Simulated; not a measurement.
**Tl: geometry relaxation (part 1 of 3)**

System: Tl (2 atoms in the cell).
Method: DFT r2SCAN, scalar-relativistic, plane waves, PAW, no spin polarisation.

The structure was made by swapping elements on the sites of another compound; it need not be a known phase. It belongs to a series of runs on one base structure; here: Cu -> Tl on all its sites, cell and atoms relaxed.

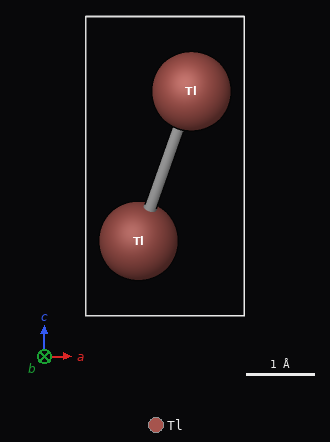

The starting structure (ball-and-stick view of the cell of the calculation, along the b axis). An atom can appear more than once, as a periodic image.

Input file:
```yaml
crystal:
  lattice:
    - [2.696784385, 0.0, 0.0]
    - [-1.3483921925, 2.335483786, 0.0]
    - [0.0, 0.0, 4.4012321592]
  atoms:
    - { symbol: Tl, position: [0.3333333333, 0.6666666667, 0.25] }
    - { symbol: Tl, position: [0.6666666667, 0.3333333333, 0.75] }
basis:
  ecutwfc: 500
kpoints:
  mp_grid: { grid: [12, 12, 4] }
hamiltonian:
  xc: r2scan
scf:
  occupations: { method: gaussian, width: 0.1 }
output:
  forces: true
  stress: true
  eigenvalues: true
relax:
  adjacent_minimum: "off"
  f_tol: 0.05
  max_steps: 60
  cell: { stress_tol: 0.5 }
```

Run on 1 thread of Intel Xeon @ 2.50GHz (Skylake/Cascade Lake), 189 GiB of memory available, shared host.

Command:
```bash
dft run input.yaml --threads 1 --pin off --max-ram 2560MiB --backend cpu --events-out ev --progress --plain --runs-dir out
```

Output:
```
Engine: dft, x86_64-unknown-linux-gnu
Pseudopotentials: kind: paw
Pseudopotential: Tl, paw, valence charge 13, recommended cutoff 500 eV (meta_gga), Tl.paw
Functional definition: r2SCAN
  parameter k0 = 0.174
  parameter k1 = 0.065
  parameter a1 = 4.9479
  exchange = r2scan_x(k0 = k0, k1 = k1, a1 = a1)
  correlation = r2scan_c
Crystal: 2 atoms, lattice volume = 27.720 Å³
Basis set: ecut = 500 eV, 701 PW (Γ), exchange–correlation on 80×80×144 points (64 copies of the dense FFT grid, shifted against one another)
Bands: 17, of which v1, the nominal top of the filled ones, is band 13 counted from 1 (12 counted from 0)
Symmetry: 24 space group operations
Space group: P63/mmc (ITA 194), of the structure as read, at distance tolerance 3.0e-5 Å
k-points: 57 of 576
Non-local potential: Tl, projectors of the file, l = 0: 2, l = 1: 2, l = 2: 2, l = 3: 1
PAW form: soft (Blöchl's): semilocal exchange-correlation on the pseudo side does not see the compensation charge
PAW frozen core: Tl, regenerated for the run's functional (the file was generated under x = pbe(κ = 0.804, μ = 0.2195149727645171), c = pbe(β = 0.06672455060314922))
PAW one-centre angular grid: Tl, 590 points (default); XC on 160 Gauss nodes
Initial density: superposition of atomic densities (neutral atoms: chi_scale 0, normalization atom), corrected by the library's trained network
Initial wavefunctions: pseudopotential atomic-orbital guess
Functional: x = r2scan, c = r2scan; τ floored in thin density (d = 2e-4 eV/Å³)
SCF iter   1: F=—  HF=-22907.930262 eV  |F-HF|=—  |Δ(HF+E_count)|=         —  Δρ=1.95e-2  dr2=9.76e-2  dr2_τ=1.02e-1  ethr=1.77e-3  ⟨swp⟩=6.2  Hψ=5492  notcnv=0
preconditioner: auto → none  [insulator: Δε(μ)=0.117 eV  Ē_g=19.720 eV  σ=0.100 eV  W_gap=0.57  n_scr=8 (ndim 8)  ℏωp=36.0 eV  f_vac=0.000  D(μ)=1.16/eV (n_scr^D=8)  ε∞_Penn≈4.3]
SCF iter   2: F=—  HF=-22908.026543 eV  |F-HF|=—  |Δ(HF+E_count)|=   9.63e-2  Δρ=3.39e-3  dr2=2.18e-3  dr2_τ=3.18e-3  ethr=3.76e-4  ⟨swp⟩=2.2  Hψ=2344  notcnv=0  defer=14
SCF iter   3: F=—  HF=-22908.030594 eV  |F-HF|=—  |Δ(HF+E_count)|=   4.05e-3  Δρ=1.93e-3  dr2=5.07e-4  dr2_τ=1.27e-5  ethr=8.38e-6  ⟨swp⟩=2.0  Hψ=1701  notcnv=0  defer=14
SCF iter   4: F=—  HF=-22908.031529 eV  |F-HF|=—  |Δ(HF+E_count)|=   9.34e-4  Δρ=1.57e-4  dr2=4.52e-6  dr2_τ=1.58e-7  ethr=1.95e-6  ⟨swp⟩=2.0  Hψ=1700  notcnv=0  defer=14
SCF iter   5: F=—  HF=-22908.031533 eV  |F-HF|=—  |Δ(HF+E_count)|=   4.29e-6  Δρ=3.27e-5  dr2=1.67e-7  dr2_τ=4.42e-9  ethr=1.74e-8  ⟨swp⟩=2.1  Hψ=1707  notcnv=0  defer=14
SCF iter   6: F=-22908.031534 eV  HF=-22908.031534 eV  |F-HF|=5.09e-10  |Δ(HF+E_count)|=   5.97e-7  Δρ=2.66e-6  dr2=1.08e-9  dr2_τ=1.98e-10  ethr=3.85e-10  ⟨swp⟩=9.3  Hψ=5714  notcnv=0
SCF 1 converged in 6 iterations: F = -22908.031534 eV  dr2 = 1.08e-9
  greatest PAW one-centre occupation: 0.961 electrons in one spin orbital (limit 2), on the Tl atom at site 1 (counted from 0), in its partial waves of l = 2
relax step   1: F+E_penalty+E_count = -22908.03153363 eV  Δ(F+E_penalty+E_count) = +0.000e0 eV  max|allowed force component| = 8.327e-17 eV/Å  Δτ_max = 0.0000 Å  P = +201.724 GPa  Ω = 27.720 Å³  (6 SCF iters, dr2 threshold 1.00e-7 eV, accepted)
Crystal: 2 atoms, lattice volume = 31.964 Å³
Basis set: ecut = 500 eV, 785 PW (Γ), exchange–correlation on 80×80×144 points (64 copies of the dense FFT grid, shifted against one another)
Initial density: handed on by an earlier stage of this run
Initial wavefunctions: those handed on with the density
iter 1 solved again at ethr=7.93e-5 eV; its pass at ethr=3.10e-3 eV (dr2=2.06e-2 eV) is discarded
SCF iter   1: F=—  HF=-22911.229608 eV  |F-HF|=—  |Δ(HF+E_count)|=         —  Δρ=8.66e-3  dr2=2.11e-2  dr2_τ=4.54e-1  ethr=7.93e-5  ⟨swp⟩=1.4  Hψ=6347  notcnv=0
preconditioner: auto → none  [metal: Δε(μ)=0.065 eV  Ē_g=18.305 eV  σ=0.100 eV  W_gap=0.36  n_scr=8 (ndim 8)  ℏωp=33.5 eV  f_vac=0.000  D(μ)=1.17/eV (n_scr^D=8)]
SCF iter   2: F=—  HF=-22912.052680 eV  |F-HF|=—  |Δ(HF+E_count)|=   8.23e-1  Δρ=5.98e-3  dr2=6.84e-3  dr2_τ=1.50e-3  ethr=7.93e-5  ⟨swp⟩=2.0  Hψ=1938  notcnv=0
SCF iter   3: F=—  HF=-22912.050561 eV  |F-HF|=—  |Δ(HF+E_count)|=   2.12e-3  Δρ=3.06e-3  dr2=1.32e-3  dr2_τ=6.34e-5  ethr=2.63e-5  ⟨swp⟩=2.5  Hψ=1878  notcnv=0
SCF iter   4: F=—  HF=-22912.050714 eV  |F-HF|=—  |Δ(HF+E_count)|=   1.53e-4  Δρ=9.83e-4  dr2=3.01e-4  dr2_τ=1.44e-5  ethr=5.09e-6  ⟨swp⟩=2.0  Hψ=1699  notcnv=0
SCF iter   5: F=—  HF=-22912.050627 eV  |F-HF|=—  |Δ(HF+E_count)|=   8.68e-5  Δρ=3.69e-4  dr2=4.21e-5  dr2_τ=7.09e-7  ethr=1.16e-6  ⟨swp⟩=2.6  Hψ=1739  notcnv=0
SCF iter   6: F=—  HF=-22912.050610 eV  |F-HF|=—  |Δ(HF+E_count)|=   1.69e-5  Δρ=8.56e-5  dr2=2.21e-6  dr2_τ=5.23e-8  ethr=1.62e-7  ⟨swp⟩=2.0  Hψ=1616  notcnv=0
SCF iter   7: F=-22912.050609 eV  HF=-22912.050609 eV  |F-HF|=2.07e-8  |Δ(HF+E_count)|=   5.10e-7  Δρ=1.06e-5  dr2=3.32e-8  dr2_τ=9.48e-10  ethr=7.69e-10  ⟨swp⟩=4.5  Hψ=4664  notcnv=0
SCF 2 converged in 7 iterations: F = -22912.050609 eV  dr2 = 3.32e-8
  greatest PAW one-centre occupation: 0.959 electrons in one spin orbital (limit 2), on the Tl atom at site 1 (counted from 0), in its partial waves of l = 2
relax step   2: F+E_penalty+E_count = -22912.05060940 eV  Δ(F+E_penalty+E_count) = -4.019e0 eV  max|allowed force component| = 4.626e-17 eV/Å  Δτ_max = 0.0000 Å  P = +111.590 GPa  Ω = 31.964 Å³  energy of the carried Pulay correction = -5.385e-4 eV  (7 SCF iters, dr2 threshold 2.00e-7 eV, accepted)
Crystal: 2 atoms, lattice volume = 36.596 Å³
Basis set: ecut = 500 eV, 941 PW (Γ), exchange–correlation on 80×80×144 points (64 copies of the dense FFT grid, shifted against one another)
iter 1 solved again at ethr=8.30e-5 eV; its pass at ethr=3.10e-3 eV (dr2=2.16e-2 eV) is discarded
SCF iter   1: F=—  HF=-22913.726655 eV  |F-HF|=—  |Δ(HF+E_count)|=         —  Δρ=7.62e-3  dr2=2.20e-2  dr2_τ=3.61e-1  ethr=8.30e-5  ⟨swp⟩=1.0  Hψ=5977  notcnv=0
preconditioner: auto → none  [insulator: Δε(μ)=0.127 eV  Ē_g=17.203 eV  σ=0.100 eV  W_gap=0.56  n_scr=8 (ndim 8)  ℏωp=31.3 eV  f_vac=0.000  D(μ)=0.89/eV (n_scr^D=2)  ε∞_Penn≈4.3]
SCF iter   2: F=—  HF=-22914.460540 eV  |F-HF|=—  |Δ(HF+E_count)|=   7.34e-1  Δρ=5.13e-3  dr2=5.96e-3  dr2_τ=1.56e-3  ethr=8.30e-5  ⟨swp⟩=2.0  Hψ=1938  notcnv=0
SCF iter   3: F=—  HF=-22914.458908 eV  |F-HF|=—  |Δ(HF+E_count)|=   1.63e-3  Δρ=2.57e-3  dr2=1.11e-3  dr2_τ=5.72e-5  ethr=2.29e-5  ⟨swp⟩=2.6  Hψ=1881  notcnv=0
SCF iter   4: F=—  HF=-22914.459185 eV  |F-HF|=—  |Δ(HF+E_count)|=   2.77e-4  Δρ=8.90e-4  dr2=2.88e-4  dr2_τ=1.33e-5  ethr=4.26e-6  ⟨swp⟩=2.0  Hψ=1700  notcnv=0
SCF iter   5: F=—  HF=-22914.459106 eV  |F-HF|=—  |Δ(HF+E_count)|=   7.94e-5  Δρ=3.70e-4  dr2=4.93e-5  dr2_τ=8.90e-7  ethr=1.11e-6  ⟨swp⟩=2.2  Hψ=1704  notcnv=0
SCF iter   6: F=—  HF=-22914.459089 eV  |F-HF|=—  |Δ(HF+E_count)|=   1.72e-5  Δρ=9.57e-5  dr2=3.20e-6  dr2_τ=7.95e-8  ethr=1.90e-7  ⟨swp⟩=2.1  Hψ=1617  notcnv=0
SCF iter   7: F=-22914.459088 eV  HF=-22914.459088 eV  |F-HF|=1.46e-9  |Δ(HF+E_count)|=   8.00e-7  Δρ=3.64e-6  dr2=3.64e-9  dr2_τ=1.13e-10  ethr=7.69e-10  ⟨swp⟩=3.9  Hψ=4279  notcnv=0
SCF 3 converged in 7 iterations: F = -22914.459088 eV  dr2 = 3.64e-9
relax step   3: F+E_penalty+E_count = -22914.45908790 eV  Δ(F+E_penalty+E_count) = -2.408e0 eV  max|allowed force component| = 1.850e-17 eV/Å  Δτ_max = 0.0000 Å  P = +60.557 GPa  Ω = 36.596 Å³  energy of the carried Pulay correction = -1.046e-3 eV  (7 SCF iters, dr2 threshold 2.00e-7 eV, accepted)
Crystal: 2 atoms, lattice volume = 41.643 Å³
Basis set: ecut = 500 eV, 1087 PW (Γ), exchange–correlation on 80×80×144 points (64 copies of the dense FFT grid, shifted against one another)
iter 1 solved again at ethr=7.41e-5 eV; its pass at ethr=3.10e-3 eV (dr2=1.93e-2 eV) is discarded
SCF iter   1: F=—  HF=-22915.195304 eV  |F-HF|=—  |Δ(HF+E_count)|=         —  Δρ=6.44e-3  dr2=1.97e-2  dr2_τ=2.99e-1  ethr=7.41e-5  ⟨swp⟩=1.0  Hψ=5899  notcnv=0
preconditioner: auto → Kerker (q_TF=auto, 2.522 Å⁻¹)  [metal: Δε(μ)=0.007 eV  Ē_g=16.290 eV  σ=0.100 eV  W_gap=0.04  n_scr=10 (ndim 8)  ℏωp=29.3 eV  f_vac=0.000  D(μ)=1.05/eV (n_scr^D=2)]
SCF iter   2: F=—  HF=-22915.859203 eV  |F-HF|=—  |Δ(HF+E_count)|=   6.64e-1  Δρ=2.93e-3  dr2=1.47e-3  dr2_τ=8.52e-4  ethr=7.41e-5  ⟨swp⟩=2.0  Hψ=1938  notcnv=0
SCF iter   3: F=—  HF=-22915.860487 eV  |F-HF|=—  |Δ(HF+E_count)|=   1.28e-3  Δρ=1.94e-3  dr2=7.10e-4  dr2_τ=3.61e-5  ethr=5.66e-6  ⟨swp⟩=2.0  Hψ=1319  notcnv=0  defer=1
SCF iter   4: F=—  HF=-22915.861257 eV  |F-HF|=—  |Δ(HF+E_count)|=   7.70e-4  Δρ=2.71e-4  dr2=3.39e-5  dr2_τ=2.30e-6  ethr=2.73e-6  ⟨swp⟩=2.4  Hψ=1661  notcnv=0  defer=1
SCF iter   5: F=—  HF=-22915.861260 eV  |F-HF|=—  |Δ(HF+E_count)|=   2.66e-6  Δρ=1.46e-4  dr2=1.01e-5  dr2_τ=4.27e-7  ethr=1.30e-7  ⟨swp⟩=2.1  Hψ=1707  notcnv=0  defer=1
SCF iter   6: F=—  HF=-22915.861258 eV  |F-HF|=—  |Δ(HF+E_count)|=   1.17e-6  Δρ=5.13e-5  dr2=1.06e-6  dr2_τ=3.51e-8  ethr=3.89e-8  ⟨swp⟩=2.1  Hψ=1641  notcnv=0  defer=1
SCF iter   7: F=-22915.861258 eV  HF=-22915.861258 eV  |F-HF|=9.55e-9  |Δ(HF+E_count)|=   3.38e-7  Δρ=9.00e-6  dr2=2.89e-8  dr2_τ=1.61e-9  ethr=7.69e-10  ⟨swp⟩=5.7  Hψ=4570  notcnv=0
SCF 4 converged in 7 iterations: F = -22915.861258 eV  dr2 = 2.89e-8
relax step   4: F+E_penalty+E_count = -22915.86125811 eV  Δ(F+E_penalty+E_count) = -1.402e0 eV  max|allowed force component| = 6.476e-17 eV/Å  Δτ_max = 0.0000 Å  P = +31.698 GPa  Ω = 41.643 Å³  energy of the carried Pulay correction = -1.523e-3 eV  (7 SCF iters, dr2 threshold 2.00e-7 eV, accepted)
Crystal: 2 atoms, lattice volume = 47.202 Å³
Basis set: ecut = 500 eV, 1177 PW (Γ), exchange–correlation on 80×80×144 points (64 copies of the dense FFT grid, shifted against one another)
iter 1 solved again at ethr=5.88e-5 eV; its pass at ethr=3.10e-3 eV (dr2=1.53e-2 eV) is discarded
SCF iter   1: F=—  HF=-22916.011718 eV  |F-HF|=—  |Δ(HF+E_count)|=         —  Δρ=5.37e-3  dr2=1.60e-2  dr2_τ=2.62e-1  ethr=5.88e-5  ⟨swp⟩=1.0  Hψ=5879  notcnv=0
preconditioner: auto → none  [insulator: Δε(μ)=0.114 eV  Ē_g=15.506 eV  σ=0.100 eV  W_gap=0.58  n_scr=10 (ndim 8)  ℏωp=27.6 eV  f_vac=0.000  D(μ)=0.63/eV (n_scr^D=2)  ε∞_Penn≈4.2]
SCF iter   2: F=—  HF=-22916.638194 eV  |F-HF|=—  |Δ(HF+E_count)|=   6.26e-1  Δρ=3.89e-3  dr2=4.48e-3  dr2_τ=1.19e-3  ethr=5.88e-5  ⟨swp⟩=2.0  Hψ=1938  notcnv=0
SCF iter   3: F=—  HF=-22916.637292 eV  |F-HF|=—  |Δ(HF+E_count)|=   9.02e-4  Δρ=2.02e-3  dr2=9.23e-4  dr2_τ=4.09e-5  ethr=1.72e-5  ⟨swp⟩=2.5  Hψ=1830  notcnv=0
SCF iter   4: F=—  HF=-22916.637588 eV  |F-HF|=—  |Δ(HF+E_count)|=   2.96e-4  Δρ=9.27e-4  dr2=3.60e-4  dr2_τ=1.81e-5  ethr=3.55e-6  ⟨swp⟩=2.0  Hψ=1703  notcnv=0
SCF iter   5: F=—  HF=-22916.637507 eV  |F-HF|=—  |Δ(HF+E_count)|=   8.10e-5  Δρ=4.35e-4  dr2=7.86e-5  dr2_τ=1.41e-6  ethr=1.38e-6  ⟨swp⟩=2.0  Hψ=1699  notcnv=0
SCF iter   6: F=—  HF=-22916.637488 eV  |F-HF|=—  |Δ(HF+E_count)|=   1.85e-5  Δρ=1.40e-4  dr2=8.17e-6  dr2_τ=2.18e-7  ethr=3.02e-7  ⟨swp⟩=2.4  Hψ=1704  notcnv=0
SCF iter   7: F=-22916.637486 eV  HF=-22916.637486 eV  |F-HF|=1.46e-8  |Δ(HF+E_count)|=   1.80e-6  Δρ=9.72e-6  dr2=3.47e-8  dr2_τ=6.21e-10  ethr=7.69e-10  ⟨swp⟩=3.8  Hψ=4136  notcnv=0
the search or the solves at the SCF's close seem to have found levels that the self-consistency loop had missed (the run counts 1). By its estimate they hold under 1e-12 electrons; where the run keeps them, the occupations were computed again with them
SCF 5 converged in 7 iterations: F = -22916.637486 eV  dr2 = 3.47e-8
relax step   5: F+E_penalty+E_count = -22916.63748636 eV  Δ(F+E_penalty+E_count) = -7.762e-1 eV  max|allowed force component| = 2.197e-17 eV/Å  Δτ_max = 0.0000 Å  P = +14.741 GPa  Ω = 47.202 Å³  energy of the carried Pulay correction = -1.977e-3 eV  (7 SCF iters, dr2 threshold 2.00e-7 eV, accepted)
Crystal: 2 atoms, lattice volume = 53.000 Å³
Basis set: ecut = 500 eV, 1315 PW (Γ), exchange–correlation on 80×80×144 points (64 copies of the dense FFT grid, shifted against one another)
iter 1 solved again at ethr=3.51e-5 eV; its pass at ethr=3.10e-3 eV (dr2=9.12e-3 eV) is discarded
SCF iter   1: F=—  HF=-22916.424680 eV  |F-HF|=—  |Δ(HF+E_count)|=         —  Δρ=4.01e-3  dr2=9.67e-3  dr2_τ=2.10e-1  ethr=3.51e-5  ⟨swp⟩=1.0  Hψ=5839  notcnv=0
preconditioner: auto → none  [insulator: Δε(μ)=0.106 eV  Ē_g=14.880 eV  σ=0.100 eV  W_gap=0.53  n_scr=10 (ndim 8)  ℏωp=26.0 eV  f_vac=0.000  D(μ)=0.42/eV (n_scr^D=2)  ε∞_Penn≈4.1]
SCF iter   2: F=—  HF=-22916.970628 eV  |F-HF|=—  |Δ(HF+E_count)|=   5.46e-1  Δρ=3.24e-3  dr2=3.38e-3  dr2_τ=7.44e-4  ethr=3.51e-5  ⟨swp⟩=2.0  Hψ=1938  notcnv=0
SCF iter   3: F=—  HF=-22916.970014 eV  |F-HF|=—  |Δ(HF+E_count)|=   6.14e-4  Δρ=1.77e-3  dr2=7.96e-4  dr2_τ=2.72e-5  ethr=1.30e-5  ⟨swp⟩=2.2  Hψ=1825  notcnv=0
SCF iter   4: F=—  HF=-22916.970125 eV  |F-HF|=—  |Δ(HF+E_count)|=   1.10e-4  Δρ=5.22e-4  dr2=1.53e-4  dr2_τ=8.83e-6  ethr=3.06e-6  ⟨swp⟩=2.0  Hψ=1702  notcnv=0
SCF iter   5: F=—  HF=-22916.970102 eV  |F-HF|=—  |Δ(HF+E_count)|=   2.23e-5  Δρ=3.27e-4  dr2=4.98e-5  dr2_τ=1.61e-6  ethr=5.87e-7  ⟨swp⟩=2.0  Hψ=1697  notcnv=0
SCF iter   6: F=—  HF=-22916.970095 eV  |F-HF|=—  |Δ(HF+E_count)|=   7.70e-6  Δρ=1.04e-4  dr2=4.73e-6  dr2_τ=1.67e-7  ethr=1.92e-7  ⟨swp⟩=2.4  Hψ=1697  notcnv=0
SCF iter   7: F=-22916.970094 eV  HF=-22916.970094 eV  |F-HF|=3.78e-10  |Δ(HF+E_count)|=   5.53e-7  Δρ=2.35e-6  dr2=1.95e-9  dr2_τ=2.13e-10  ethr=7.69e-10  ⟨swp⟩=3.7  Hψ=4027  notcnv=0
the search or the solves at the SCF's close seem to have found levels that the self-consistency loop had missed (the run counts 1). By its estimate they hold under 1e-12 electrons; where the run keeps them, the occupations were computed again with them
SCF 6 converged in 7 iterations: F = -22916.970094 eV  dr2 = 1.95e-9
  greatest PAW one-centre occupation: 0.960 electrons in one spin orbital (limit 2), on the Tl atom at site 1 (counted from 0), in its partial waves of l = 2
relax step   6: F+E_penalty+E_count = -22916.97009401 eV  Δ(F+E_penalty+E_count) = -3.326e-1 eV  max|allowed force component| = 5.782e-19 eV/Å  Δτ_max = 0.0000 Å  P = +4.434 GPa  Ω = 53.000 Å³  energy of the carried Pulay correction = -2.387e-3 eV  (7 SCF iters, dr2 threshold 2.00e-7 eV, accepted)
Crystal: 2 atoms, lattice volume = 57.035 Å³
Basis set: ecut = 500 eV, 1449 PW (Γ), exchange–correlation on 80×80×144 points (64 copies of the dense FFT grid, shifted against one another)
iter 1 solved again at ethr=8.48e-6 eV; its pass at ethr=3.10e-3 eV (dr2=2.21e-3 eV) is discarded
SCF iter   1: F=—  HF=-22916.776475 eV  |F-HF|=—  |Δ(HF+E_count)|=         —  Δρ=2.08e-3  dr2=2.38e-3  dr2_τ=8.05e-2  ethr=8.48e-6  ⟨swp⟩=2.1  Hψ=6450  notcnv=0
preconditioner: auto → Kerker (q_TF=auto, 2.393 Å⁻¹)  [metal: Δε(μ)=0.066 eV  Ē_g=14.513 eV  σ=0.100 eV  W_gap=0.36  n_scr=10 (ndim 8)  ℏωp=25.1 eV  f_vac=0.000  D(μ)=0.75/eV (n_scr^D=2)]
SCF iter   2: F=—  HF=-22917.013781 eV  |F-HF|=—  |Δ(HF+E_count)|=   2.37e-1  Δρ=1.49e-3  dr2=5.48e-4  dr2_τ=9.81e-5  ethr=8.48e-6  ⟨swp⟩=2.0  Hψ=1939  notcnv=0
SCF iter   3: F=—  HF=-22917.013952 eV  |F-HF|=—  |Δ(HF+E_count)|=   1.71e-4  Δρ=9.32e-4  dr2=2.33e-4  dr2_τ=6.37e-6  ethr=2.11e-6  ⟨swp⟩=1.8  Hψ=1478  notcnv=0
SCF iter   4: F=—  HF=-22917.014028 eV  |F-HF|=—  |Δ(HF+E_count)|=   7.60e-5  Δρ=1.88e-4  dr2=2.26e-5  dr2_τ=5.77e-7  ethr=8.97e-7  ⟨swp⟩=2.9  Hψ=1675  notcnv=0
SCF iter   5: F=—  HF=-22917.014034 eV  |F-HF|=—  |Δ(HF+E_count)|=   5.94e-6  Δρ=1.07e-4  dr2=6.12e-6  dr2_τ=2.51e-7  ethr=8.70e-8  ⟨swp⟩=2.1  Hψ=1158  notcnv=0
SCF iter   6: F=—  HF=-22917.014032 eV  |F-HF|=—  |Δ(HF+E_count)|=   1.63e-6  Δρ=3.44e-5  dr2=5.90e-7  dr2_τ=1.63e-8  ethr=2.35e-8  ⟨swp⟩=2.9  Hψ=1749  notcnv=0
SCF iter   7: F=-22917.014032 eV  HF=-22917.014032 eV  |F-HF|=2.23e-8  |Δ(HF+E_count)|=   8.01e-8  Δρ=1.35e-5  dr2=9.38e-8  dr2_τ=4.23e-9  ethr=7.69e-10  ⟨swp⟩=4.9  Hψ=3433  notcnv=0
SCF 7 converged in 7 iterations: F = -22917.014032 eV  dr2 = 9.38e-8
  greatest PAW one-centre occupation: 0.962 electrons in one spin orbital (limit 2), on the Tl atom at site 1 (counted from 0), in its partial waves of l = 2
relax step   7: F+E_penalty+E_count = -22917.01403231 eV  Δ(F+E_penalty+E_count) = -4.394e-2 eV  max|allowed force component| = 1.619e-17 eV/Å  Δτ_max = 0.0000 Å  P = -0.792 GPa  Ω = 57.035 Å³  energy of the carried Pulay correction = -2.640e-3 eV  (7 SCF iters, dr2 threshold 2.00e-7 eV, accepted)
Crystal: 2 atoms, lattice volume = 56.387 Å³
Basis set: ecut = 500 eV, 1401 PW (Γ), exchange–correlation on 80×80×144 points (64 copies of the dense FFT grid, shifted against one another)
iter 1 solved again at ethr=3.48e-7 eV; its pass at ethr=3.10e-3 eV (dr2=9.04e-5 eV) is discarded
SCF iter   1: F=—  HF=-22917.009578 eV  |F-HF|=—  |Δ(HF+E_count)|=         —  Δρ=3.00e-4  dr2=3.34e-5  dr2_τ=1.88e-3  ethr=3.48e-7  ⟨swp⟩=2.0  Hψ=5696  notcnv=0
preconditioner: auto → Kerker (q_TF=auto, 2.398 Å⁻¹)  [metal: Δε(μ)=0.049 eV  Ē_g=14.540 eV  σ=0.100 eV  W_gap=0.27  n_scr=10 (ndim 8)  ℏωp=25.2 eV  f_vac=0.000  D(μ)=0.71/eV (n_scr^D=2)]
SCF iter   2: F=—  HF=-22917.015695 eV  |F-HF|=—  |Δ(HF+E_count)|=   6.12e-3  Δρ=2.09e-4  dr2=1.00e-5  dr2_τ=5.04e-7  ethr=1.29e-7  ⟨swp⟩=2.1  Hψ=1729  notcnv=0
SCF iter   3: F=—  HF=-22917.015697 eV  |F-HF|=—  |Δ(HF+E_count)|=   1.30e-6  Δρ=9.82e-5  dr2=2.88e-6  dr2_τ=1.40e-7  ethr=3.85e-8  ⟨swp⟩=2.0  Hψ=1699  notcnv=0
SCF iter   4: F=—  HF=-22917.015697 eV  |F-HF|=—  |Δ(HF+E_count)|=   6.36e-7  Δρ=1.75e-5  dr2=2.43e-7  dr2_τ=5.03e-9  ethr=1.11e-8  ⟨swp⟩=2.1  Hψ=1128  notcnv=0
SCF iter   5: F=-22917.015697 eV  HF=-22917.015697 eV  |F-HF|=2.13e-8  |Δ(HF+E_count)|=   5.74e-8  Δρ=8.71e-6  dr2=4.78e-8  dr2_τ=5.98e-10  ethr=7.69e-10  ⟨swp⟩=4.1  Hψ=3016  notcnv=0
SCF 8 converged in 5 iterations: F = -22917.015697 eV  dr2 = 4.78e-8
```

Time and hardware: the r2SCAN cell relaxation behind this (2 atoms in its input) took 2 min (wall time) on one thread of Intel Xeon at 2.5 GHz (Skylake/Cascade Lake). The machine was shared with other jobs. The program was a development build.
